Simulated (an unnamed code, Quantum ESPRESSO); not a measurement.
**CaS (Oldhamite): third-order response**

Aim: Raman and infrared lines of CaS (Oldhamite).

Program: Quantum ESPRESSO 8.0 development, patched. Level of theory: DFT LDA, scalar-relativistic, plane waves, PseudoDojo norm-conserving pseudopotentials. Results are calculated unless marked as measured.

The database entry behind the starting cell differs from later determinations by our own check (0.1 to 0.3 % short, probably kX units), so it need not match the best structure at ambient conditions.

### Step 1. The structure

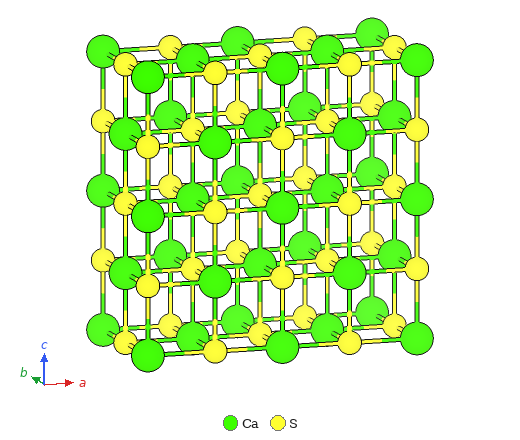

The cell as given, slightly off an axis (calcium green, sulfur yellow). 2×1×2 cells are drawn. This picture shows the conventional cell, with its axes. Some periodic images of atoms are drawn too.

As a file:

```cif
data_structure
_symmetry_space_group_name_H-M 'Fm-3m'
_symmetry_Int_Tables_number 225
_cell_length_a 5.6860
_cell_length_b 5.6860
_cell_length_c 5.6860
_cell_angle_alpha 90.000
_cell_angle_beta 90.000
_cell_angle_gamma 90.000
_cell_volume 183.83
loop_
_atom_site_label
_atom_site_type_symbol
_atom_site_symmetry_multiplicity
_atom_site_Wyckoff_symbol
_atom_site_fract_x
_atom_site_fract_y
_atom_site_fract_z
_atom_site_occupancy
Ca1 Ca 4 a 0.00000 0.00000 0.00000 1
S1 S 4 b 0.00000 0.50000 0.00000 1
```

### Step 2. A first look

Before anything dear is run, a loose run with smearing shows whether this is a metal and how far the cell is from rest.

probe.in reads:

```
&CONTROL
  calculation = 'scf'
  prefix      = 'x'
  outdir      = './tmp'
  pseudo_dir  = './pseudo'
  tprnfor     = .true.
  tstress     = .true.
  verbosity   = 'high'
/
&SYSTEM
  ibrav       = 2
  celldm(1)   = 10.74498274
  nat         = 2
  ntyp        = 2
  ecutwfc     = 72.0
  occupations = 'smearing'
  smearing    = 'gaussian'
  degauss     = 0.01
/
&ELECTRONS
  conv_thr         = 1.0d-07
  mixing_beta      = 0.7
  electron_maxstep = 100
/
ATOMIC_SPECIES
 Ca     40.0780  Ca.upf
 S      32.0600  S.upf
ATOMIC_POSITIONS crystal
 Ca     0.000000000   0.000000000   0.000000000
 S      0.500000000   0.500000000   0.500000000
K_POINTS automatic
 6 6 6 0 0 0
```

Run with:

```
$ OMP_NUM_THREADS=1 mpirun -n 2 pw.x -nk 2 -in probe.in > probe.out
```

The log of the run:

```text
[banners, grids, parts of the stress and lines that vanish by symmetry left out]
Program PWSCF v.8.0dev
     bravais-lattice index     =            2
     lattice parameter (alat)  =      10.7450  a.u.
[...]
kinetic-energy cutoff     =      72.0000  Ry
     charge density cutoff     =     288.0000  Ry
     scf convergence threshold =      1.0E-07
[...]
Exchange-correlation= SLA-PW-NOGX-NOGC
                           (   1   4   0   0   0   0   0)
[...]
48 Sym. Ops., with inversion, found
[...]
(     0          1          0      )
                  (     0          0          1      )
[...]
(  0.0000000  1.0000000  0.0000000 )
                  (  0.0000000  0.0000000  1.0000000 )
[...]
(     1          0         -1      )
                  (     0          0         -1      )
[...]
(     0          1          0      )
[...]
( -1.0000000  0.0000000  0.0000000 )
                  (  0.0000000  1.0000000  0.0000000 )
[...]
number of k points=    16  Gaussian smearing, width (Ry)=  0.0100
[...]
c_bands:  1 eigenvalues not converged
     c_bands: 5 eigenvalues not converged on the other pools
[...]
End of self-consistent calculation
[...]
the Fermi energy is     7.0863 ev
!    total energy              =     -99.79719365 Ry
[...]
convergence has been achieved in   5 iterations
[...]
atom    1 type  1   force =     0.00000000   -0.00000000    0.00000000
     atom    2 type  2   force =     0.00000000    0.00000000    0.00000000
[...]
Total force =     0.000000     Total SCF correction =     0.000000
[...]
total   stress  (Ry/bohr**3)                   (kbar)     P=      -38.80
[...]
XML data file, charge density, pseudopotentials, collected wavefunctions

   JOB DONE.
```

Wall time 4.8 s (2 MPI ranks of Intel Xeon Platinum 8488C (Sapphire Rapids), shared host); 9.1 s of CPU time.

Numbers from this step:

```yaml
volume_per_atom: 22.98 Å³
pressure: -3.880 GPa
gap_on_the_k_mesh: 2.139 eV
```

A gap of 2.1 eV opens on this mesh, so the crystal is taken as an insulator; the start stands at -3.9 GPa.

### Step 3. Relaxing the cell and atoms

The relaxation runs at a cutoff a fifth above that of the response, since stress converges more slowly with the basis than frequencies do. Forces and stress are brought to rest with tight thresholds.

relax.in reads:

```
&CONTROL
  calculation   = 'vc-relax'
  prefix        = 'x'
  outdir        = './tmp'
  pseudo_dir    = './pseudo'
  tprnfor       = .true.
  tstress       = .true.
  forc_conv_thr = 2.0d-05
  etot_conv_thr = 1.0d-07
  nstep         = 40
/
&SYSTEM
  ibrav       = 2
  celldm(1)   = 10.74498274
  nat         = 2
  ntyp        = 2
  ecutwfc     = 86
  occupations = 'fixed'
  nbnd        = 10
/
&ELECTRONS
  conv_thr         = 1.0d-11
  mixing_beta      = 0.7
  electron_maxstep = 100
/
&IONS
/
&CELL
  press_conv_thr = 0.2
/
ATOMIC_SPECIES
 Ca     40.0780  Ca.upf
 S      32.0600  S.upf
ATOMIC_POSITIONS crystal
 Ca     0.000000000   0.000000000   0.000000000
 S      0.500000000   0.500000000   0.500000000
K_POINTS automatic
 8 8 8 0 0 0
```

Run with:

```
$ OMP_NUM_THREADS=1 mpirun -n 2 pw.x -nk 2 -in relax.in > relax.out
```

The log of the run:

```text
[banners, grids, parts of the stress and lines that vanish by symmetry left out]
[banner, memory and clock lines left out]
Program PWSCF v.8.0dev

[...]
kinetic-energy cutoff     =      86.0000  Ry
     charge density cutoff     =     344.0000  Ry
     scf convergence threshold =      1.0E-11
[...]
energy convergence thresh.=      1.0E-07
     force convergence thresh. =      2.0E-05
     press convergence thresh. =      2.0E-01
     Exchange-correlation= SLA-PW-NOGX-NOGC
                           (   1   4   0   0   0   0   0)
[...]
48 Sym. Ops., with inversion, found
[...]
number of k points=    29
[...]
c_bands:  1 eigenvalues not converged
     c_bands:  1 eigenvalues not converged
     c_bands:  1 eigenvalues not converged
     c_bands:  1 eigenvalues not converged
     c_bands: 2 eigenvalues not converged on the other pools
[...]
c_bands:  1 eigenvalues not converged
[...]
End of self-consistent calculation
[...]
highest occupied, lowest unoccupied level (ev):     5.8594    8.0013
!    total energy              =     -99.79724928 Ry
[...]
convergence has been achieved in  11 iterations
[...]
atom    1 type  1   force =     0.00000000    0.00000000    0.00000000
     atom    2 type  2   force =     0.00000000    0.00000000   -0.00000000
     Total force =     0.000000     Total SCF correction =     0.000000
[...]
total   stress  (Ry/bohr**3)                   (kbar)     P=      -38.93
[...]
number of bfgs steps    =   0
[...]
CELL_PARAMETERS (alat= 10.74498274)
[...]
ATOMIC_POSITIONS (crystal)
Ca               0.0000000000        0.0000000000        0.0000000000
S                0.5000000000        0.5000000000        0.5000000000
[...]
New effective cutoffs (rho, wfc):  347.89   87.15
[...]
End of self-consistent calculation
[...]
highest occupied, lowest unoccupied level (ev):     6.0705    8.1648
!    total energy              =     -99.79865165 Ry
[...]
convergence has been achieved in   7 iterations
[...]
atom    1 type  1   force =     0.00000000    0.00000000    0.00000000
     atom    2 type  2   force =     0.00000000    0.00000000   -0.00000000
     Total force =     0.000000     Total SCF correction =     0.000000
[...]
total   stress  (Ry/bohr**3)                   (kbar)     P=      -28.35
[...]
number of bfgs steps    =   1
[...]
CELL_PARAMETERS (alat= 10.74498274)
[...]
ATOMIC_POSITIONS (crystal)
Ca               0.0000000000        0.0000000000        0.0000000000
S                0.5000000000        0.5000000000        0.5000000000
[...]
New effective cutoffs (rho, wfc):  354.95   88.91
[...]
End of self-consistent calculation
[...]
highest occupied, lowest unoccupied level (ev):     6.3990    8.4159
!    total energy              =     -99.79985679 Ry
[...]
convergence has been achieved in  10 iterations
[...]
atom    1 type  1   force =    -0.00000000   -0.00000000    0.00000000
     atom    2 type  2   force =     0.00000000    0.00000000   -0.00000000
     Total force =     0.000000     Total SCF correction =     0.000000
[...]
total   stress  (Ry/bohr**3)                   (kbar)     P=      -10.48
[...]
number of bfgs steps    =   2
[...]
CELL_PARAMETERS (alat= 10.74498274)
[...]
ATOMIC_POSITIONS (crystal)
[...]
New effective cutoffs (rho, wfc):  359.06   89.94
[...]
c_bands:  1 eigenvalues not converged
[...]
End of self-consistent calculation
[...]
highest occupied, lowest unoccupied level (ev):     6.5921    8.5618
!    total energy              =     -99.80002514 Ry
[...]
convergence has been achieved in   8 iterations
[...]
atom    1 type  1   force =     0.00000000    0.00000000   -0.00000000
     atom    2 type  2   force =    -0.00000000   -0.00000000   -0.00000000
     Total force =     0.000000     Total SCF correction =     0.000000
[...]
total   stress  (Ry/bohr**3)                   (kbar)     P=        0.83
[...]
number of bfgs steps    =   3
[...]
CELL_PARAMETERS (alat= 10.74498274)
[...]
ATOMIC_POSITIONS (crystal)
[...]
New effective cutoffs (rho, wfc):  358.76   89.87
[...]
End of self-consistent calculation
[...]
highest occupied, lowest unoccupied level (ev):     6.5779    8.5511
!    total energy              =     -99.80002615 Ry
[...]
convergence has been achieved in   8 iterations
[...]
atom    1 type  1   force =     0.00000000    0.00000000    0.00000000
     atom    2 type  2   force =    -0.00000000    0.00000000   -0.00000000
     Total force =     0.000000     Total SCF correction =     0.000000
[...]
total   stress  (Ry/bohr**3)                   (kbar)     P=       -0.02
[...]
number of bfgs steps    =   4
[...]
small trust_radius: resetting bfgs history
[...]
CELL_PARAMETERS (alat= 10.74498274)
[...]
ATOMIC_POSITIONS (crystal)
[...]
New effective cutoffs (rho, wfc):  358.76   89.87
[...]
End of self-consistent calculation
[...]
highest occupied, lowest unoccupied level (ev):     6.5780    8.5512
!    total energy              =     -99.80002615 Ry
[...]
convergence has been achieved in   3 iterations
[...]
atom    1 type  1   force =     0.00000000    0.00000000   -0.00000000
     atom    2 type  2   force =     0.00000000    0.00000000   -0.00000000
     Total force =     0.000000     Total SCF correction =     0.000000
[...]
total   stress  (Ry/bohr**3)                   (kbar)     P=       -0.01
[...]
bfgs converged in   6 scf cycles and   5 bfgs steps
[...]
End of BFGS Geometry Optimization
     Final enthalpy           =     -99.8000261489 Ry
     File ./tmp/x.bfgs deleted, as requested
[...]
CELL_PARAMETERS (alat= 10.74498274)
[...]
ATOMIC_POSITIONS (crystal)
Ca              -0.0000000000        0.0000000000       -0.0000000000
S                0.5000000000        0.5000000000        0.5000000000
[...]
Final scf calculation at the relaxed structure.
[...]
kinetic-energy cutoff     =      86.0000  Ry
     charge density cutoff     =     344.0000  Ry
     scf convergence threshold =      1.0E-13
[...]
press convergence thresh. =      2.0E-01
     Exchange-correlation= SLA-PW-NOGX-NOGC
                           (   1   4   0   0   0   0   0)
[...]
48 Sym. Ops., with inversion, found
[...]
number of k points=    29
[...]
c_bands:  1 eigenvalues not converged
     c_bands: 4 eigenvalues not converged on the other pools
[...]
c_bands: 1 eigenvalues not converged on the other pools
[...]
End of self-consistent calculation
[...]
highest occupied, lowest unoccupied level (ev):     6.5780    8.5512
!    total energy              =     -99.80002373 Ry
[...]
convergence has been achieved in  14 iterations
[...]
atom    1 type  1   force =     0.00000000    0.00000000    0.00000000
     atom    2 type  2   force =    -0.00000000   -0.00000000   -0.00000000
     Total force =     0.000000     Total SCF correction =     0.000000
[...]
total   stress  (Ry/bohr**3)                   (kbar)     P=       -0.02
[...]
XML data file, charge density, pseudopotentials, collected wavefunctions
```

Wall time 57 s (2 MPI ranks); 1.9 min of CPU time.

Relaxation path:

```csv
step,energy less that of the first step (eV),largest force (eV/Å),pressure (GPa),volume (Å³)
1,0.0000,0.0000,-3.89,45.96
2,-0.0191,0.0000,-2.83,45.05
3,-0.0355,0.0000,-1.05,43.71
4,-0.0378,0.0000,0.08,42.97
5,-0.0378,0.0000,0.00,43.02
6,-0.0378,0.0000,0.00,43.02
7,-0.0377,0.0000,0.00,43.02
```

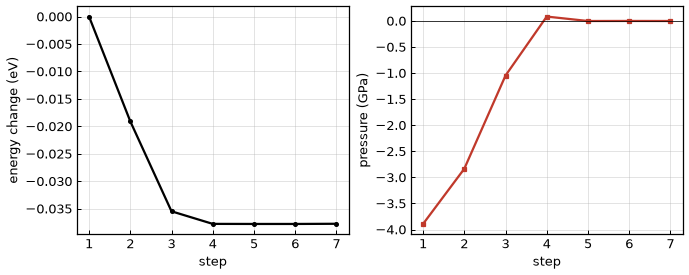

Energy and pressure along the relaxation.

```csv
"conventional cell, symmetrised",before,after,change
a (Å),5.686,5.562,-2.2 %
b (Å),5.686,5.562,-2.2 %
c (Å),5.686,5.562,-2.2 %
volume (Å³/atom),22.98,21.51,-6.4 %
```

Final coordinates:

```cif
data_structure
_symmetry_space_group_name_H-M 'P 1'
_symmetry_Int_Tables_number 1
_cell_length_a 3.9331
_cell_length_b 3.9331
_cell_length_c 3.9331
_cell_angle_alpha 60.000
_cell_angle_beta 60.000
_cell_angle_gamma 60.000
_cell_volume 43.02
loop_
_atom_site_label
_atom_site_type_symbol
_atom_site_fract_x
_atom_site_fract_y
_atom_site_fract_z
_atom_site_occupancy
Ca1 Ca 0.00000 0.00000 0.00000 1
S2 S 0.50000 0.50000 0.50000 1
```

The last row of the table of steps is pw.x's closing run on a basis chosen anew for the final cell, so its energy can jump.

Read from the output:

- volume per atom: 21.51 Å³
- pressure: -0.002 GPa
- gap on the k-mesh: 1.973 eV

The volume changes by -6.4 % from the cell with which this run began.

### Step 4. Ground state

The response is built on this ground state, so it is converged far tighter than an energy would need. With a gap, occupations are fixed, which also allows the response to an electric field.

scf.in reads:

```
&CONTROL
  calculation = 'scf'
  prefix      = 'x'
  outdir      = './tmp'
  pseudo_dir  = './pseudo'
  tprnfor     = .true.
  tstress     = .true.
/
&SYSTEM
  ibrav       = 2
  celldm(1)   = 10.51103614
  nat         = 2
  ntyp        = 2
  ecutwfc     = 72.0
  occupations = 'fixed'
  nbnd        = 10
/
&ELECTRONS
  conv_thr         = 1.0d-12
  mixing_beta      = 0.7
  electron_maxstep = 100
/
ATOMIC_SPECIES
 Ca     40.0780  Ca.upf
 S      32.0600  S.upf
ATOMIC_POSITIONS crystal
 Ca     0.000000000   0.000000000   0.000000000
 S      0.500000000   0.500000000   0.500000000
K_POINTS automatic
 8 8 8 0 0 0
```

Run with:

```
$ OMP_NUM_THREADS=1 mpirun -n 2 pw.x -nk 2 -in scf.in > scf.out
```

The log of the run:

```text
[banners, grids, parts of the stress and lines that vanish by symmetry left out]
[banner, memory and clock lines left out]
Program PWSCF v.8.0dev

[...]
kinetic-energy cutoff     =      72.0000  Ry
     charge density cutoff     =     288.0000  Ry
     scf convergence threshold =      1.0E-12
[...]
Exchange-correlation= SLA-PW-NOGX-NOGC
                           (   1   4   0   0   0   0   0)
[...]
48 Sym. Ops., with inversion, found
[...]
number of k points=    29
[...]
c_bands:  1 eigenvalues not converged
     c_bands:  1 eigenvalues not converged
     c_bands:  1 eigenvalues not converged
     c_bands: 2 eigenvalues not converged on the other pools
[...]
c_bands:  1 eigenvalues not converged
[...]
End of self-consistent calculation
[...]
highest occupied, lowest unoccupied level (ev):     6.5780    8.5512
!    total energy              =     -99.80001574 Ry
[...]
convergence has been achieved in  14 iterations
[...]
atom    1 type  1   force =     0.00000000   -0.00000000    0.00000000
     atom    2 type  2   force =    -0.00000000    0.00000000   -0.00000000
     Total force =     0.000000     Total SCF correction =     0.000000
[...]
total   stress  (Ry/bohr**3)                   (kbar)     P=       -0.03
[...]
XML data file, charge density, pseudopotentials, collected wavefunctions
```

Run time: 12 s. Hardware: 2 MPI ranks; 24 s of CPU time.

This step gave:

* pressure: -0.003000 GPa

The cell stands at -0.0030 GPa, close enough for phonons.

[end of part 1 of 3]

[Host names and launcher messages were left out of these logs when they were recorded.]

[Logs are printed without paths, hosts, clocks, repeated set-up lines and the standing remarks that a program may print on its own settings, such as how far it seeks lower states.]

[Hosts, paths, dates, database ids (printed as entryN), source tags and the programs' standing remarks are cut or masked in the printed files.]
